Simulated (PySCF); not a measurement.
BPH6: single-point calculation

- system: BPH6, SMILES [BH3-][PH3+]
- method: B3LYP/ANO-R1, RKS, dispersion D4 (PySCF 2.14.0)

The geometry comes from this level: PBE0-D4/def2-TZVP.

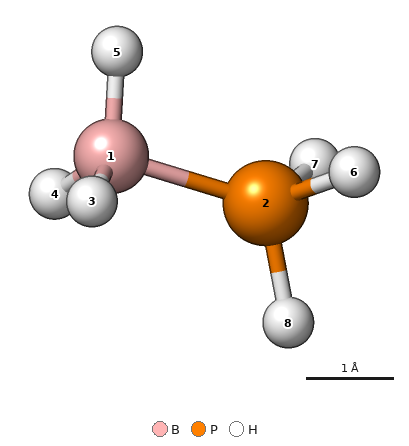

Figure 1. The input geometry (ball-and-stick view, seen at a tilt; atoms are numbered from 1 in the order of the input). Bond lengths as drawn: B–H 1.21 Å, B–P 1.91 Å and H–P 1.41 Å.

Input file (calc.py):
```python
from pyscf import gto, dft

mol = gto.M(
    atom='input.xyz',
    max_memory=1860,
    verbose=4,
    spin=0,
    charge=0,
    basis='ano-r1',
)

mf = dft.RKS(mol, xc='b3lyp')
mf = mf.density_fit(auxbasis='aug-cc-pvtz-jkfit')
mf.disp = 'd4'
mf.kernel()

e_final = mf.e_tot
print('Final energy', e_final)
```

File input.xyz:
```
8

B     -0.556100     0.227200    -0.914000
P      0.433900    -0.181600     0.667700
H     -1.693400     0.343100    -0.520100
H     -0.367800    -0.730200    -1.628000
H     -0.055500     1.254200    -1.309900
H      0.418800     0.755700     1.718800
H      1.823100    -0.380300     0.547100
H      0.089200    -1.345200     1.382600
```

Launched with:
```bash
OMP_NUM_THREADS=1 python calc.py
```

The program's output:
```
PySCF version 2.14.0

[INPUT] num. atoms = 8
[INPUT] num. electrons = 26
[INPUT] charge = 0
[INPUT] spin (= nelec alpha-beta = 2S) = 0
[INPUT] symmetry False subgroup None
[INPUT] Mole.unit = angstrom
[INPUT] Symbol           X                Y                Z      unit          X                Y                Z       unit  Magmom
[INPUT]  1 B     -0.556100000000   0.227200000000  -0.914000000000 AA   -1.050876697871   0.429345775501  -1.727209677852 Bohr   0.0
[INPUT]  2 P      0.433900000000  -0.181600000000   0.667700000000 AA    0.819952165449  -0.343174264221   1.261770133372 Bohr   0.0
[INPUT]  3 H     -1.693400000000   0.343100000000  -0.520100000000 AA   -3.200062219338   0.648365033338  -0.982846557386 Bohr   0.0
[INPUT]  4 H     -0.367800000000  -0.730200000000  -1.628000000000 AA   -0.695041268615  -1.379878016157  -3.076474130792 Bohr   0.0
[INPUT]  5 H     -0.055500000000   1.254200000000  -1.309900000000 AA   -0.104879799913   2.370094505430  -2.475352250568 Bohr   0.0
[INPUT]  6 H      0.418800000000   0.755700000000   1.718800000000 AA    0.791417300968   1.428066032334   3.248061262902 Bohr   0.0
[INPUT]  7 H      1.823100000000  -0.380300000000   0.547100000000 AA    3.445159697695  -0.718662845172   1.033869162750 Bohr   0.0
[INPUT]  8 H      0.089200000000  -1.345200000000   1.382600000000 AA    0.168563570311  -2.542059582765   2.612735339824 Bohr   0.0

nuclear repulsion = 59.5445171843588
number of shells = 18
number of NR pGTOs = 246
number of NR cGTOs = 62
basis = ano-r1
ecp = {}

******** <class 'pyscf.df.df_jk.DFRKS'> ********
method = DFRKS
initial guess = minao
damping factor = 0
level_shift factor = 0
DIIS = <class 'pyscf.scf.diis.CDIIS'>
diis_start_cycle = 1
diis_space = 8
diis_damp = 0
SCF conv_tol = 1e-09
SCF conv_tol_grad = None
SCF max_cycles = 50
direct_scf = False
XC library pyscf.dft.libxc version 7.0.0
    S. Lehtola, C. Steigemann, M. J.T. Oliveira, and M. A.L. Marques.,  SoftwareX 7, 1–5 (2018)
XC functionals = b3lyp
    P. J. Stephens, F. J. Devlin, C. F. Chabalowski, and M. J. Frisch.,  J. Phys. Chem. 98, 11623 (1994)
radial grids:
    Treutler-Ahlrichs [JCP 102, 346 (1995); DOI:10.1063/1.469408] (M4) radial grids

becke partition: Becke, JCP 88, 2547 (1988); DOI:10.1063/1.454033
pruning grids: <function nwchem_prune>
grids dens level: 3
symmetrized grids: False
atomic radii adjust function: <function treutler_atomic_radii_adjust>
small_rho_cutoff = 0
Set gradient conv threshold to 3.16228e-05
Initial guess from minao.
tot grids = 92080
******** <class 'pyscf.df.df.DF'> ********
auxbasis = aug-cc-pvtz-jkfit
Calc dispersion correction with DFTD4.
Parameters: xc=b3lyp, atm=True
init E= -369.566176289598
  HOMO = -0.366065720541393  LUMO = -0.0182171070772368  gap/eV = 9.46544
cycle= 1 E= -369.647688901075  delta_E= -0.0815  |g|= 0.345  |ddm|= 2.93
  HOMO = -0.226387239167332  LUMO = -0.0236679772952302  gap/eV = 5.51627
cycle= 2 E= -369.639579937042  delta_E= 0.00811  |g|= 0.372  |ddm|= 0.995
  HOMO = -0.305404436941624  LUMO = -0.00993081055104517  gap/eV = 8.04025
cycle= 3 E= -369.696663979179  delta_E= -0.0571  |g|= 0.0119  |ddm|= 0.569
  HOMO = -0.306121332824272  LUMO = -0.0105403499255385  gap/eV = 8.04317
cycle= 4 E= -369.696706252841  delta_E= -4.23e-05  |g|= 0.00429  |ddm|= 0.0221
  HOMO = -0.305521268827748  LUMO = -0.0101602288249154  gap/eV = 8.03718
cycle= 5 E= -369.696712311799  delta_E= -6.06e-06  |g|= 0.000768  |ddm|= 0.00796
  HOMO = -0.305575015506847  LUMO = -0.010237651974315  gap/eV = 8.03654
cycle= 6 E= -369.696712438275  delta_E= -1.26e-07  |g|= 0.000245  |ddm|= 0.00146
  HOMO = -0.305560292192971  LUMO = -0.0102289224862124  gap/eV = 8.03638
cycle= 7 E= -369.696712459874  delta_E= -2.16e-08  |g|= 2.75e-05  |ddm|= 0.000352
  HOMO = -0.305560739877514  LUMO = -0.0102306052437866  gap/eV = 8.03634
cycle= 8 E= -369.696712460162  delta_E= -2.88e-10  |g|= 1.56e-06  |ddm|= 5.45e-05
  HOMO = -0.305560118992281  LUMO = -0.0102306111167847  gap/eV = 8.03633
```

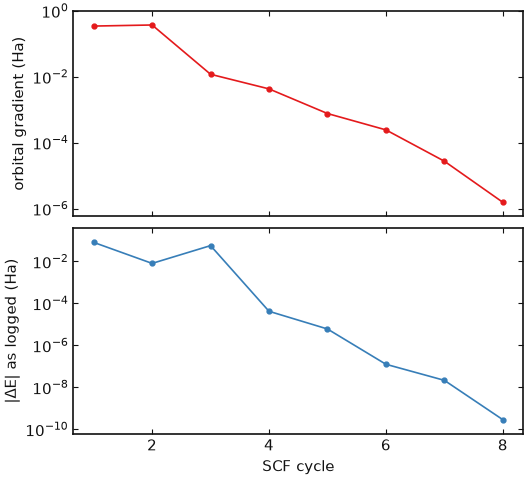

Figure 2. Convergence of the self-consistent field: orbital gradient and size of the energy change against the SCF cycle. The residual falls almost steadily, with no more than small rises.

```
Extra cycle  E= -369.696712460163  delta_E= -4.55e-13  |g|= 8.22e-07  |ddm|= 3.65e-06
converged SCF energy = -369.696712460163
Final energy -369.6967124601626
```

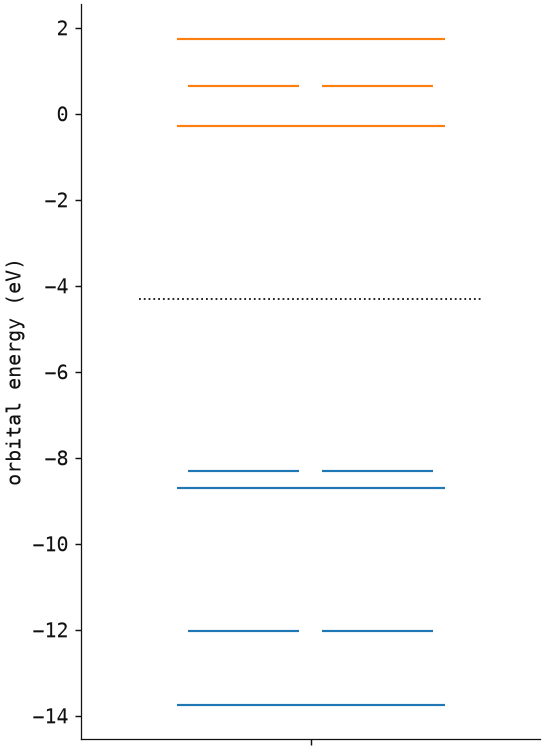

Figure 3. Orbital energies near the frontier; the dotted line parts filled from empty levels, and levels within 0.02 eV of each other stand side by side. Highest filled −8.31 eV, lowest empty −0.28 eV, 8.03 eV apart.

Key numbers:

| quantity | value |
| --- | --- |
| outcome | converged |
| total energy | −369.696712 hartree |
| dispersion energy | −0.006564 hartree |
| basis functions | 62 |
| HOMO | −8.31 eV |
| LUMO | −0.28 eV |
| dipole moment | 4.09 D |
| hardware | 1 thread of AMD EPYC (Zen 3), 189 GiB of memory available, shared host |
| wall time | 8.7 s |
| peak memory | 0.3 GiB |
